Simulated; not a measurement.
## Single-point calculation, with input and output: Cr

The run: single-point calculation of Cr (I4/mmm, 1 atom in the cell). Method and program: DFT, LDA, PAW with the program's default frozen-core files, scalar-relativistic, spin-polarised.

The structure derives from an entry of the Crystallography Open Database. It belongs to a series of runs on one base structure; here: stretched by +2 % along [0.0, 0.0, 1.0] at fixed volume; collinear moments without spin-orbit coupling, PAW files. Figures and captions count atoms from 1; the log counts them from 0 in places.

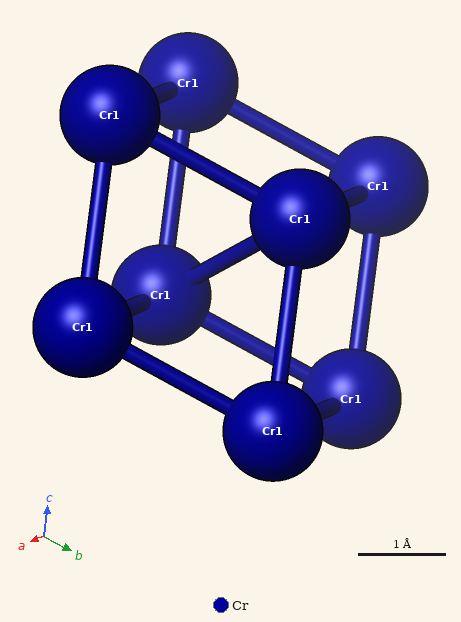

*The input geometry (ball-and-stick view of the cell of the calculation, seen slightly off an axis; atoms are numbered from 1 in the order of the input).*

Near neighbours in the crystal (not all of them lie inside the picture): Cr has 8 Cr at 2.50 Å.

## The input
```yaml
crystal:
  lattice:
    - [-1.4277432496, 1.4277432496, 1.470789]
    - [1.4277432496, -1.4277432496, 1.470789]
    - [1.4277432496, 1.4277432496, -1.470789]
  atoms:
    - { symbol: Cr, position: [0.0, 0.0, 0.0], spin: 3.0 }
magnetization:
  spin_polarized: true
kpoints:
  mp_grid: { grid: [12, 12, 12] }
scf:
  occupations: { method: fermi_dirac, width: 0.05 }
  lower_state_search: "off"
hamiltonian:
  xc: lda
  pseudopotentials: { kind: paw }
output:
  forces: true
  stress: true
  eigenvalues: true
```

Command:
```bash
dft run input.yaml --threads 3 --pin off --max-ram 6144MiB --backend cpu --events-out ev --progress --plain --runs-dir out
```

## The program's output
```
Engine: dft, aarch64-unknown-linux-gnu
Pseudopotentials: kind: paw
Pseudopotential: Cr, paw, valence charge 14, recommended cutoff 420 eV (normal), Cr.paw
Functional definition: SPW92
  exchange = slater_x
  correlation = pw_c
Crystal: 1 atoms, lattice volume = 11.993 Å³
Basis set: ecut = 420 eV, 225 PW (Γ)
Bands: 13, of which v1, the nominal top of the filled ones, is band 7 counted from 1 (6 counted from 0)
Symmetry: 16 space group operations
Space group: I4/mmm (ITA 139), of the structure as read, at distance tolerance 2.3e-5 Å
Magnetic group: BNS 139.531 (UNI 1191), of the structure as read, at distance tolerance 2.3e-5 Å
k-points: 163 of 1728
Non-local potential: Cr, projectors of the file, l = 0: 3, l = 1: 2, l = 2: 3, l = 3: 1
PAW form: soft (Blöchl's): semilocal exchange-correlation on the pseudo side does not see the compensation charge
PAW frozen core: Cr, regenerated for the run's functional, and the local potential with it (the file was generated under x = pbe(κ = 0.804, μ = 0.2195149727645171), c = pbe(β = 0.06672455060314922))
PAW one-centre angular grid: Cr, 590 points (default); XC on 64 Gauss nodes
Initial density: superposition of atomic densities (chi_scale 0.1, normalization cell)
Starting moments: Σ|m| = 3 μB on 1 of 1 site
Initial wavefunctions: pseudopotential atomic-orbital guess
Functional: x = slater, c = lda
SCF iter   1: F=—  HF=-3323.593355 eV  |F-HF|=—  |Δ(HF+E_count)|=         —  Δρ=2.92e-1 (↑2.92e-1 ↓1.04e-1)  dr2=6.16e0  dr2_m=3.58e0  M=0.673 μB ∫|m|=0.674 μB  β_m=0.30  ethr=3.10e-3  ⟨swp⟩=3.9  Hψ=19012  notcnv=0
preconditioner: auto → none  [metal: Δε(μ)=0.010 eV  Ē_g=11.729 eV  σ=0.050 eV  W_gap=0.05  n_scr=0 (ndim 8)  ℏωp=26.3 eV  f_vac=0.000  D(μ)=1.16/eV (n_scr^D=12)]
SCF iter   2: F=—  HF=-3321.966961 eV  |F-HF|=—  |Δ(HF+E_count)|=    1.63e0  Δρ=1.33e-1 (↑1.33e-1 ↓1.28e-1)  dr2=7.46e-2  dr2_m=1.84e0  M=1.247 μB ∫|m|=1.247 μB  β_m=0.30  ethr=3.10e-3  ⟨swp⟩=2.0  Hψ=10816  notcnv=0  defer=283
Mixer restart at iter 2: flushing history
spin-set hold released at iteration 2 (the charge has settled, or the pull on large starting moments outlasts its swing): the magnetisation degrees of freedom join the quasi-Newton model from the next iteration; the mixer history was flushed
SCF iter   3: F=—  HF=-3322.238917 eV  |F-HF|=—  |Δ(HF+E_count)|=   2.72e-1  Δρ=1.28e-1 (↑1.28e-1 ↓1.19e-1)  dr2=5.60e-2  dr2_m=1.65e0  M=0.869 μB ∫|m|=0.869 μB  β_m=0.18  ethr=5.33e-4  ⟨swp⟩=2.0  Hψ=6657  notcnv=0  defer=274
SCF iter   4: F=—  HF=-3322.906234 eV  |F-HF|=—  |Δ(HF+E_count)|=   6.67e-1  Δρ=6.34e-2 (↑3.35e-2 ↓6.34e-2)  dr2=9.68e-2  dr2_m=2.44e-1  M=0.268 μB ∫|m|=0.270 μB  β_m=0.42  ethr=4.00e-4  ⟨swp⟩=2.6  Hψ=7934  notcnv=0  defer=274
SCF iter   5: F=—  HF=-3322.841554 eV  |F-HF|=—  |Δ(HF+E_count)|=   6.47e-2  Δρ=6.34e-2 (↑6.34e-2 ↓4.45e-2)  dr2=9.45e-2  dr2_m=2.99e-1  M=-0.318 μB ∫|m|=0.318 μB  β_m=0.51  ethr=4.00e-4  ⟨swp⟩=2.6  Hψ=9206  notcnv=0  defer=224
SCF iter   6: F=—  HF=-3322.954223 eV  |F-HF|=—  |Δ(HF+E_count)|=   1.13e-1  Δρ=1.87e-2 (↑1.87e-2 ↓1.67e-2)  dr2=3.92e-3  dr2_m=3.32e-2  M=-0.068 μB ∫|m|=0.068 μB  β_m=0.61  ethr=4.00e-4  ⟨swp⟩=2.1  Hψ=6446  notcnv=0  defer=208
SCF iter   7: F=—  HF=-3322.967705 eV  |F-HF|=—  |Δ(HF+E_count)|=   1.35e-2  Δρ=2.91e-3 (↑2.91e-3 ↓2.36e-3)  dr2=2.77e-4  dr2_m=5.58e-4  M=0.001 μB ∫|m|=0.011 μB  β_m=0.80  ethr=2.80e-5  ⟨swp⟩=2.1  Hψ=5894  notcnv=0  defer=201
SCF iter   8: F=—  HF=-3322.967654 eV  |F-HF|=—  |Δ(HF+E_count)|=   5.12e-5  Δρ=3.02e-3 (↑3.02e-3 ↓2.62e-3)  dr2=6.38e-5  dr2_m=8.53e-4  M=-0.011 μB ∫|m|=0.011 μB  β_m=0.77  ethr=1.98e-6  ⟨swp⟩=2.5  Hψ=7051  notcnv=0  defer=198
SCF iter   9: F=—  HF=-3322.967900 eV  |F-HF|=—  |Δ(HF+E_count)|=   2.45e-4  Δρ=1.44e-3 (↑1.44e-3 ↓1.26e-3)  dr2=1.68e-5  dr2_m=1.94e-4  M=-0.005 μB ∫|m|=0.005 μB  β_m=0.80  ethr=4.56e-7  ⟨swp⟩=1.1  Hψ=4236  notcnv=0  defer=194
SCF iter  10: F=—  HF=-3322.967969 eV  |F-HF|=—  |Δ(HF+E_count)|=   6.95e-5  Δρ=3.07e-4 (↑3.07e-4 ↓2.57e-4)  dr2=1.67e-6  dr2_m=7.99e-6  M=-0.001 μB ∫|m|=0.001 μB  β_m=0.83  ethr=1.20e-7  ⟨swp⟩=1.3  Hψ=4223  notcnv=0  defer=194
SCF iter  11: F=—  HF=-3322.967973 eV  |F-HF|=—  |Δ(HF+E_count)|=   3.59e-6  Δρ=6.43e-5 (↑6.43e-5 ↓4.72e-5)  dr2=3.47e-7  dr2_m=1.90e-7  M=-0.000 μB ∫|m|=0.000 μB  β_m=0.92  ethr=1.19e-8  ⟨swp⟩=1.2  Hψ=4186  notcnv=0  defer=194
iter 12 did not close the SCF: its close was put off for a magnetic moment that had not settled (scf_convergence_deferred on its scf_iter line)
SCF iter  12: F=-3322.967973 eV  HF=-3322.967973 eV  |F-HF|=4.64e-9  |Δ(HF+E_count)|=   8.04e-8  Δρ=8.09e-6 (↑5.41e-6 ↓8.09e-6)  dr2=8.26e-9  dr2_m=1.08e-9  M=-0.000 μB ∫|m|=0.000 μB  β_m=0.96  ethr=7.14e-10  ⟨swp⟩=5.2  Hψ=13267  notcnv=0
iter 13 did not close the SCF: its close was put off for a magnetic moment that had not settled (scf_convergence_deferred on its scf_iter line)
SCF iter  13: F=-3322.967973 eV  HF=-3322.967973 eV  |F-HF|=8.00e-11  |Δ(HF+E_count)|=   1.36e-9  Δρ=1.12e-6 (↑4.87e-7 ↓1.12e-6)  dr2=1.01e-10  dr2_m=4.17e-11  M=0.000 μB ∫|m|=0.000 μB  β_m=0.98  ethr=5.90e-11  ⟨swp⟩=1.2  Hψ=10022  notcnv=0
SCF iter  14: F=-3322.967973 eV  HF=-3322.967973 eV  |F-HF|=0.00e0  |Δ(HF+E_count)|=  1.91e-11  Δρ=5.53e-8 (↑4.41e-8 ↓5.53e-8)  dr2=2.38e-13  dr2_m=8.45e-14  M=0.000 μB ∫|m|=0.000 μB  ethr=1.00e-12  ⟨swp⟩=1.0  Hψ=10285  notcnv=0
WARN: the starting moments were not kept: the SCF closed with an absolute magnetisation of 1.2e-7 μB, where they sum to 3 μB in size (1 site). That is at most 0.1 of that sum. Measured as dr2_m measures the in/out step, that magnetisation stands 1.2e-14 eV from none, at or under the dr2_threshold of 1.0e-7 eV: it is no larger than a step whose dr2_m would equal this threshold. The system may hold no moment; this SCF shows only that its start led to no more than that. To try another start: raise the starting moments (crystal.atoms[].spin, magnetization.per_species, magnetization.initial_magnetization, or on a non-collinear deck that types none of these the spinor_matrix: blocks that start its atoms; where the total moment is fixed, keep their sum and leave initial_magnetization as it is; typed ones take the place of any that the run laid by itself, positive ones on a crystal's lanthanoids without a Hubbard term where scf.initial_density.shell_occupations: [] is typed) or, if the notice of its spin-set hold's release reads "site moments contracting" or "site moments show no strong build", lengthen the hold (scf.mixing.spin_hold: { on: { confirm: 4 } }). Each may lead to a state that holds a moment. A second SCF, from the converged charge density, with the starting moments and any scf.initial_density.shell_occupations laid on it anew, would have followed, and was not run: the deck does not ask for one (magnetization.retry_lost_moments is false, the default). To let it run, set magnetization.retry_lost_moments: true and run the deck again, where that key's refused combinations let it; where memory then withholds it, that run's warning says so.
SCF 1 converged in 14 iterations: F = -3322.967973 eV  dr2 = 2.38e-13
  greatest PAW one-centre occupation: 1.000 electrons in one spin orbital (limit 2), on the Cr atom at site 0 (counted from 0), in its partial waves of l = 0
```

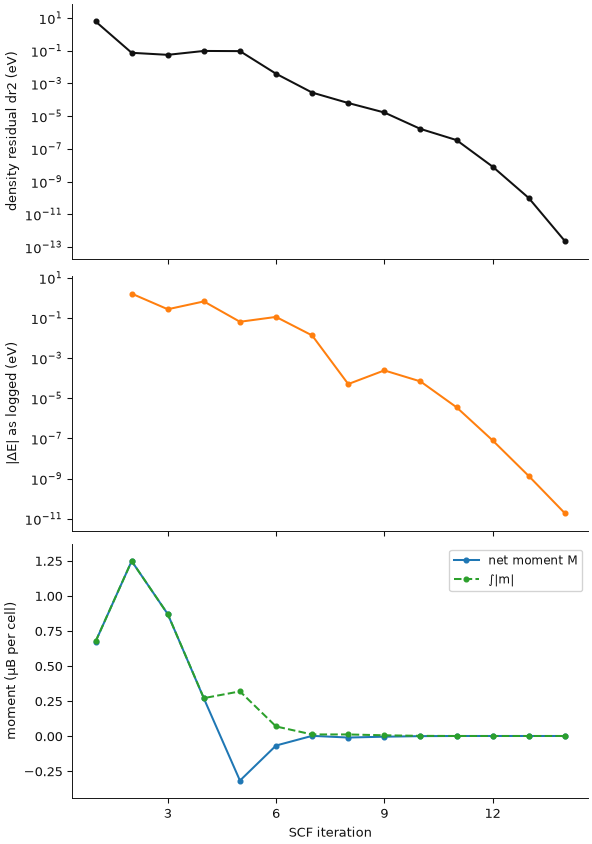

*Convergence of the self-consistent field: density residual dr2, size of the energy change and magnetic moment against the SCF iteration.*

The residual falls almost steadily, with no more than small rises. The net moment goes from 0.7 to 0.0 μB per cell, with excursions between −0.3 and 1.2 on the way, and ∫|m| falls to zero.

```
SCF converged after 14 iterations
Magnetization: 0.0000 μB (7.0000 up, 7.0000 down)
Absolute magnetization: 0.0000 μB (∫|ρ↑−ρ↓|, with the PAW one-centre terms)
Spin contamination: 0.0000 ħ² per cell (⟨S²⟩ above its minimum at these occupations)
Per-site moments (μB) at R_I (Å): [(7.511694716595414e-8, 1.030434730865195)]
Free energy (F): -3322.967973 eV
Harris-Foulkes:  -3322.967973 eV  (|F-HF|=0.00e0)
Internal energy: -3322.962717 eV  (E = F + TS)
E sigma→0 (E₀):  -3322.965345 eV
Entropy (-TS):   -0.005255 eV (-5.255 meV/atom)
Fermi energy:    18.233135 eV
--- Per-component energies (eV) ---
  E_band       = -157.135608
  E_kinetic    = 342.610056
  E_local      = -1212.436794  (includes V_loc(G=0)·N_el)
  E_nonlocal   = 82.786919
  E_hartree    = 523.695010
  E_xc         = -138.805541
  E_vxc        = -178.042145  (∫ρ·V_xc dr)
  E_paw        = -1140.433109  (= ΣΔE_a)
  E_vpaw       = -239.444013  (= ΣTr[D̂ρ^β])
  E_aug_tail   = 0.000347  (compensation charges beyond the density's cutoff)
  E_ewald      = -1780.744729
  E_core_change = 0.365125  (= ΣΔE_core)
  E_smearing   = -0.005255  (= −TS)
  E_closure    = 0.000000  (closes the sum)
  Σ components = -3322.967973   (vs F -3322.967973, Δ=0.00e0)
--- Forces (eV/Å), atoms counted from 1 ---
  atom   1  Cr     0.00000000     0.00000000    -0.00000000
  max |Σ_I F_I| component: 1.23e-31 eV/Å
--- Stress (GPa, compression-positive) ---
      -21.460787       0.000000       0.000000
        0.000000     -21.460787      -0.000000
        0.000000      -0.000000     -31.055075
  P = ⅓ Tr σ = -24.6589 GPa (-246.589 kbar)
--- Band table (eV; the first three rows and the last of 326) ---
  k-point 0 ↑: bands = ["-52.9528", "-24.1295", "-24.1166", "-24.1166", "10.5596", "17.3297", "17.3297", "17.5576", "19.1852", "19.4207", "39.9024", "40.5442", "40.5442"]
  k-point 1 ↑: bands = ["-52.9402", "-24.1749", "-24.1485", "-24.1179", "10.8589", "17.2098", "17.5259", "17.5315", "19.2060", "19.3063", "39.7298", "40.0704", "40.3405"]
  k-point 2 ↑: bands = ["-52.9057", "-24.3322", "-24.2002", "-24.1213", "11.6981", "16.8938", "17.3702", "18.1070", "19.1361", "19.2721", "37.6862", "39.3891", "40.4829"]
  k-point 162 ↓: bands = ["-52.6371", "-24.7410", "-24.6788", "-24.6788", "14.0775", "14.1687", "20.5983", "20.6547", "20.6547", "27.7928", "28.8522", "28.8522", "34.7401"]
```

## Summary

- outcome: converged
- space group (tolerance 0.01 Å): I4/mmm (139)
- electrons treated: 14
- free energy: −3322.9680 eV
- Fermi energy: 18.233 eV
- net moment of the cell: 0.00 μB
- integrated absolute moment: 0.00 μB
- pressure: −24.66 GPa
- largest force (length of the vector): under 0.001 eV/Å
- hardware: 3 threads of Arm Neoverse V1, 24 GiB of memory available, shared host
- wall time: 2.6 s (CPU time 5.2 s)
- peak memory: 0.29 GiB

## Remarks

Warnings of the run: some starting moments were not kept. The cell is under a tension of 25 GPa at this level, so it is not at its equilibrium volume.
